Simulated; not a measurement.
## CH₃ClOSi: geometry relaxation (part 1 of 2)

- system: CH₃ClOSi, SMILES [C-]#[O+].[SiH3]Cl
- method: RKS PBE-D4/def2-SVP

Figures and captions count atoms from 1; the log counts them from 0 in places.

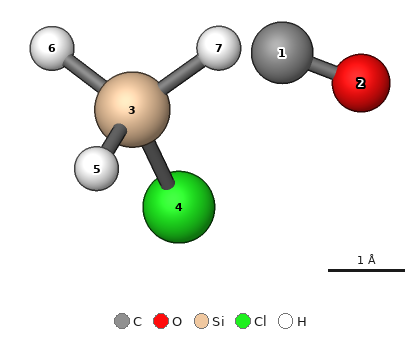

**Figure 1.** The structure as given in the input (ball-and-stick view, seen at a tilt; atoms are numbered from 1 in the order of the input).

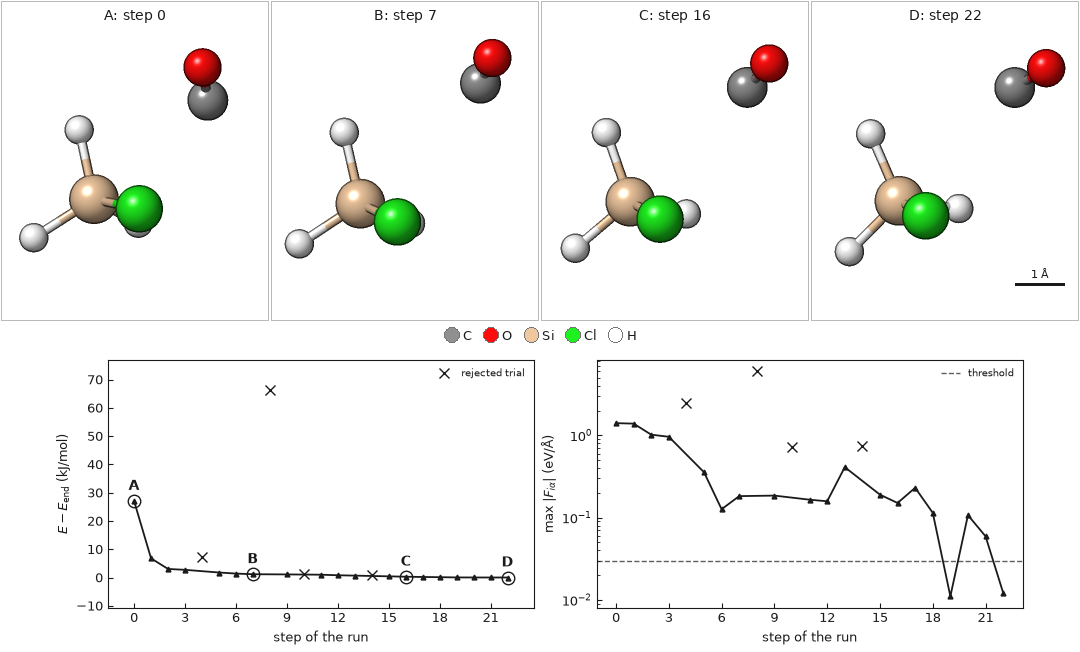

**Figure 2.** Frames of the relaxation (ball-and-stick view, seen at a tilt) above the curves, on which the letters mark them (the first geometry is step 0 here and step 1 in the log).

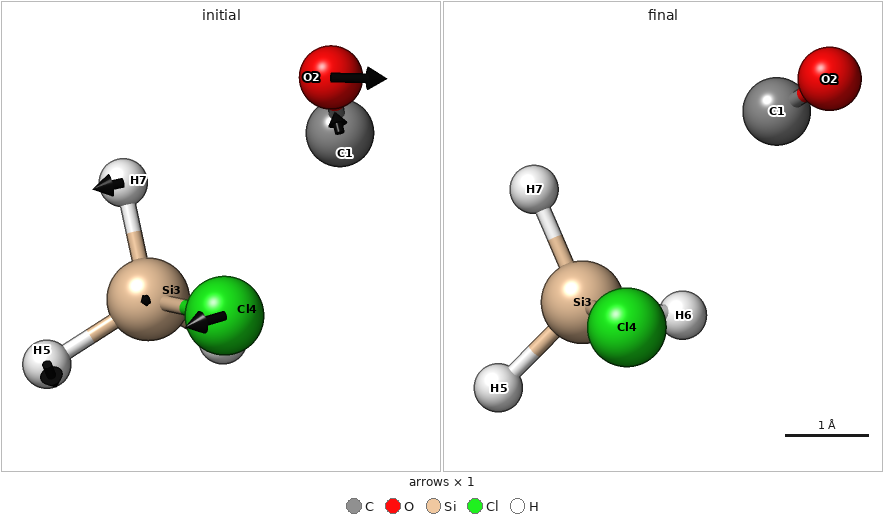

**Figure 3.** Before (left) and after (right) the relaxation, at one scale (ball-and-stick view, seen at a tilt). The black arrows give the displacements, at true length. After 22 geometry steps the energy has fallen by 27.1 kJ/mol. Largest force component: 1.4 eV/Å at the start, 0.012 eV/Å at the end. The line search rejected the trial steps at points 4, 8, 10, 14 (counted from 0) and went back. The largest move after the best rigid fit is that of O2, 0.70 Å. By element the largest moves are O 0.70 Å, Cl 0.56 Å, H 0.48 Å, C 0.28 Å, Si 0.11 Å. Among the contacts that change: Si3–Cl4 2.023 → 2.088 Å, Si3–H5 1.461 → 1.501 Å, C1–O2 1.132 → 1.141 Å. (Atoms are counted from 1 in the order of the input.)

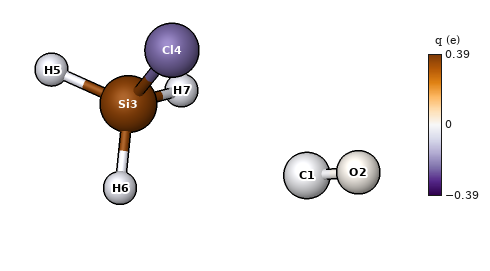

**Figure 4.** Mulliken charges, as the colour of each atom (ball-and-stick view, seen at a tilt; atoms are numbered from 1 in the order of the input; Mulliken charges depend strongly on the basis). By element: C −0.02, O +0.01, Si +0.37, Cl −0.24 and H −0.04 e.

The input and output of the run follow.

Input:
```yaml
crystal:
  periodic: [false, false, false]
  atoms:
    - {symbol: C, position_ang: [0.366700, -0.296500, -2.159700]}
    - {symbol: O, position_ang: [0.284100, 0.565100, -2.889500]}
    - {symbol: Si, position_ang: [-0.231500, -0.121700, 1.074600]}
    - {symbol: Cl, position_ang: [1.282900, 0.818400, 0.118100]}
    - {symbol: H, position_ang: [-0.421900, 0.540200, 2.363400]}
    - {symbol: H, position_ang: [0.146400, -1.517200, 1.245600]}
    - {symbol: H, position_ang: [-1.426600, 0.011800, 0.247500]}
basis:
  gaussian: {orbitals: def2-SVP}
hamiltonian: {xc: pbe, dispersion: d4}
relax: {f_tol: 0.03, max_steps: 250}
```

Launch command:
```bash
dft run in.yaml --threads 4 --pin off --events-out ev --progress --plain --max-ram 9574MiB
```

Log:
```
Functional definition: PBE
  name "PBE"
  cite "Perdew, Burke & Ernzerhof, Phys. Rev. Lett. 77, 3865 (1996) doi:10.1103/PhysRevLett.77.3865"
  parent pbe
  parameter kappa = 0.804
  parameter beta = 0.06672455060314922
  exchange = pbe_x(kappa = kappa, mu = beta*pi^2/3)
  correlation = pbe_c(beta = beta)
866 factors; their error is unknown
mean field evaluation 1: about -23509.4064 eV, gradient 3.2e1 eV
mean field evaluation 2: about -23503.3921 eV, gradient 6.8e1 eV
mean field evaluation 4: about -23511.5411 eV, gradient 1.9e0 eV
mean field evaluation 8: about -23511.5504 eV, gradient 5.0e-2 eV
mean field evaluation 16: about -23511.4947 eV, gradient 2.4e-5 eV
mean field -23511.49471959 eV, -864.0314942813 hartree, gradient 2.4e-5 eV, S^2 0.000000; 0 other end points of the search recorded, 0 dependent functions left out
the calculation of the forces begins
reference -23511.49474836 eV, -864.0314953386 hartree; 24, 24 occupied and 55, 55 virtual orbitals, 866 factors
relax step   1: F+E_penalty+E_count = -23511.63925544 eV  Δ(F+E_penalty+E_count) = +0.000e0 eV  max|allowed force component| = 1.407e0 eV/Å  Δτ_max = 0.0000 Å  (24 SCF iters, accepted)
these checks for a lower state are left out or cut short: starts, cluster_reference, orbital_swaps, neighbouring_geometries, increment
866 factors; their error is unknown
mean field -23511.71249316 eV, -864.0394973125 hartree, gradient 1.6e-5 eV, S^2 0.000000; 0 other end points of the search recorded, 0 dependent functions left out
[... from here on the field's lines of each further geometry are left out, up to the last ...]
relax step   2: F+E_penalty+E_count = -23511.84955651 eV  Δ(F+E_penalty+E_count) = -2.103e-1 eV  max|allowed force component| = 1.389e0 eV/Å  Δτ_max = 0.1948 Å  (31 SCF iters, accepted)
relax step   3: F+E_penalty+E_count = -23511.88837490 eV  Δ(F+E_penalty+E_count) = -3.882e-2 eV  max|allowed force component| = 1.019e0 eV/Å  Δτ_max = 0.1945 Å  (34 SCF iters, accepted)
relax step   4: F+E_penalty+E_count = -23511.89163672 eV  Δ(F+E_penalty+E_count) = -3.262e-3 eV  max|allowed force component| = 9.613e-1 eV/Å  Δτ_max = 0.0767 Å  (27 SCF iters, accepted)
relax step   5: F+E_penalty+E_count = -23511.84503623 eV  Δ(F+E_penalty+E_count) = +4.660e-2 eV  max|allowed force component| = 2.482e0 eV/Å  Δτ_max = 0.1744 Å  (31 SCF iters, rejected (line search))
relax step   6: F+E_penalty+E_count = -23511.90140893 eV  Δ(F+E_penalty+E_count) = -9.772e-3 eV  max|allowed force component| = 3.564e-1 eV/Å  Δτ_max = 0.0854 Å  (33 SCF iters, accepted)
relax step   7: F+E_penalty+E_count = -23511.90534359 eV  Δ(F+E_penalty+E_count) = -3.935e-3 eV  max|allowed force component| = 1.265e-1 eV/Å  Δτ_max = 0.1000 Å  (33 SCF iters, accepted)
relax step   8: F+E_penalty+E_count = -23511.90770408 eV  Δ(F+E_penalty+E_count) = -2.360e-3 eV  max|allowed force component| = 1.825e-1 eV/Å  Δτ_max = 0.0513 Å  (27 SCF iters, accepted)
relax step   9: F+E_penalty+E_count = -23511.23104847 eV  Δ(F+E_penalty+E_count) = +6.767e-1 eV  max|allowed force component| = 6.096e0 eV/Å  Δτ_max = 0.1948 Å  (31 SCF iters, rejected (line search))
relax step  10: F+E_penalty+E_count = -23511.90841124 eV  Δ(F+E_penalty+E_count) = -7.072e-4 eV  max|allowed force component| = 1.853e-1 eV/Å  Δτ_max = 0.0228 Å  (26 SCF iters, accepted)
relax step  11: F+E_penalty+E_count = -23511.90779180 eV  Δ(F+E_penalty+E_count) = +6.194e-4 eV  max|allowed force component| = 7.220e-1 eV/Å  Δτ_max = 0.0976 Å  (33 SCF iters, rejected (line search))
relax step  12: F+E_penalty+E_count = -23511.90946816 eV  Δ(F+E_penalty+E_count) = -1.057e-3 eV  max|allowed force component| = 1.652e-1 eV/Å  Δτ_max = 0.0243 Å  (26 SCF iters, accepted)
relax step  13: F+E_penalty+E_count = -23511.91148629 eV  Δ(F+E_penalty+E_count) = -2.018e-3 eV  max|allowed force component| = 1.580e-1 eV/Å  Δτ_max = 0.0487 Å  (27 SCF iters, accepted)
relax step  14: F+E_penalty+E_count = -23511.91282546 eV  Δ(F+E_penalty+E_count) = -1.339e-3 eV  max|allowed force component| = 4.108e-1 eV/Å  Δτ_max = 0.0736 Å  (27 SCF iters, accepted)
relax step  15: F+E_penalty+E_count = -23511.91098517 eV  Δ(F+E_penalty+E_count) = +1.840e-3 eV  max|allowed force component| = 7.528e-1 eV/Å  Δτ_max = 0.1097 Å  (27 SCF iters, rejected (line search))
relax step  16: F+E_penalty+E_count = -23511.91545379 eV  Δ(F+E_penalty+E_count) = -2.628e-3 eV  max|allowed force component| = 1.902e-1 eV/Å  Δτ_max = 0.0540 Å  (27 SCF iters, accepted)
relax step  17: F+E_penalty+E_count = -23511.91687834 eV  Δ(F+E_penalty+E_count) = -1.425e-3 eV  max|allowed force component| = 1.507e-1 eV/Å  Δτ_max = 0.0553 Å  (27 SCF iters, accepted)
relax step  18: F+E_penalty+E_count = -23511.91779036 eV  Δ(F+E_penalty+E_count) = -9.120e-4 eV  max|allowed force component| = 2.305e-1 eV/Å  Δτ_max = 0.0780 Å  (27 SCF iters, accepted)
relax step  19: F+E_penalty+E_count = -23511.91857747 eV  Δ(F+E_penalty+E_count) = -7.871e-4 eV  max|allowed force component| = 1.146e-1 eV/Å  Δτ_max = 0.0379 Å  (27 SCF iters, accepted)
relax step  20: F+E_penalty+E_count = -23511.91943784 eV  Δ(F+E_penalty+E_count) = -8.604e-4 eV  max|allowed force component| = 1.106e-2 eV/Å  Δτ_max = 0.0318 Å  (27 SCF iters, accepted)
relax step  21: F+E_penalty+E_count = -23511.91961950 eV  Δ(F+E_penalty+E_count) = -1.817e-4 eV  max|allowed force component| = 1.071e-1 eV/Å  Δτ_max = 0.0425 Å  (27 SCF iters, accepted)
relax step  22: F+E_penalty+E_count = -23511.91970931 eV  Δ(F+E_penalty+E_count) = -8.981e-5 eV  max|allowed force component| = 5.931e-2 eV/Å  Δτ_max = 0.0118 Å  (26 SCF iters, accepted)
the calculation of the forces begins
reference -23511.79097657 eV, -864.0423815247 hartree; 24, 24 occupied and 55, 55 virtual orbitals, 866 factors
relax step  23: F+E_penalty+E_count = -23511.91975373 eV  Δ(F+E_penalty+E_count) = -4.441e-5 eV  max|allowed force component| = 1.223e-2 eV/Å  Δτ_max = 0.0120 Å  (27 SCF iters, accepted)
866 factors; their error is unknown
mean field evaluation 192: about -23511.7909 eV, gradient 1.7e-3 eV
mean field -23511.79094703 eV, -864.0423804392 hartree, gradient 1.6e-5 eV, S^2 0.000000; 1 other end points of the search recorded, 0 dependent functions left out
the calculation of the forces begins
reference -23511.79097657 eV, -864.0423815247 hartree; 24, 24 occupied and 55, 55 virtual orbitals, 866 factors
Total energy: -23511.91978326 eV, -864.0471150833 hartree
Atom 0 at     0.109565    -0.294270    -2.293556 Å, force    -0.006931    -0.003378     0.012228 eV/Å
Atom 1 at     0.636623     0.082971    -3.233046 Å, force     0.006746     0.003513    -0.011318 eV/Å
Atom 2 at    -0.241502    -0.040161     1.140402 Å, force     0.006657    -0.006129    -0.005656 eV/Å
Atom 3 at     1.231314     1.259195     0.432467 Å, force    -0.003528     0.001931     0.002176 eV/Å
Atom 4 at    -0.331095     0.138181     2.628194 Å, force    -0.000584     0.001649    -0.000807 eV/Å
Atom 5 at     0.149772    -1.450905     0.819689 Å, force    -0.002701     0.000239     0.001984 eV/Å
Atom 6 at    -1.554578     0.305090     0.505851 Å, force     0.000341     0.002175     0.001394 eV/Å
Dipole moment:    -0.163184    -0.150475     0.030978 e Å
```

Trajectory as extended XYZ (Å, eV, eV/Å), 23 frames, from step=1 to step=23:
```
7
Properties=species:S:1:pos:R:3:forces:R:3 step=1 energy=-23511.63925
C     0.3667   -0.2965   -2.1597   -0.1506  -1.4070   0.4330
O     0.2841    0.5651   -2.8895   -0.0873   1.1340  -1.0351
Si   -0.2315   -0.1217    1.0746   -0.3275  -0.1695   0.1810
Cl    1.2829    0.8184    0.1181    1.2836   0.9647  -0.0479
H    -0.4219    0.5402    2.3634   -0.1387   0.2792   0.6740
H     0.1464   -1.5172    1.2456    0.1154  -0.8145   0.1600
H    -1.4266    0.0118    0.2475   -0.6948   0.0130  -0.3649
7
Properties=species:S:1:pos:R:3:forces:R:3 step=2 energy=-23511.84956
C     0.2905   -0.3808   -2.3180   -0.0226   1.3427  -0.9642
O     0.3074    0.5846   -2.9550   -0.0353  -1.3890   0.8008
Si   -0.2208   -0.1142    1.0970    0.2516   0.2253  -0.0319
Cl    1.3833    0.9196    0.2286   -0.0892  -0.0632   0.1332
H    -0.4531    0.5304    2.4162   -0.0814   0.0536   0.2348
H     0.1370   -1.5444    1.2734    0.0997  -0.2320   0.0066
H    -1.4440    0.0048    0.2578   -0.1227   0.0626  -0.1792
7
Properties=species:S:1:pos:R:3:forces:R:3 step=3 energy=-23511.88837
C     0.2553   -0.3435   -2.4068    0.0466   0.9966  -0.8586
O     0.3237    0.5413   -3.1439   -0.0694  -1.0194   0.8159
Si   -0.2176   -0.1092    1.1599    0.0730   0.0669  -0.0846
Cl    1.3902    0.9255    0.3187   -0.0105   0.0078   0.0403
H    -0.4905    0.5080    2.4955   -0.0396  -0.0146   0.0707
H     0.1555   -1.5501    1.3058    0.0095  -0.0555   0.0235
H    -1.4165    0.0281    0.2708   -0.0096   0.0181  -0.0071
7
Properties=species:S:1:pos:R:3:forces:R:3 step=4 energy=-23511.89164
C     0.2111   -0.3203   -2.4357    0.1531   0.9433  -0.8775
O     0.3662    0.5245   -3.2055   -0.1679  -0.9613   0.8538
Si   -0.2155   -0.1084    1.1799   -0.0394  -0.0146  -0.0621
Cl    1.3792    0.9244    0.3372    0.1304   0.1031  -0.0262
H    -0.4991    0.4979    2.5170   -0.0315   0.0048   0.0864
H     0.1662   -1.5464    1.3220    0.0015  -0.0810   0.0299
H    -1.4081    0.0285    0.2851   -0.0462   0.0058  -0.0042
```

The run behind this (7 atoms in its input) took 17 s of wall time on 4 threads of Arm Neoverse V1. The host was shared, and the program was a development build.
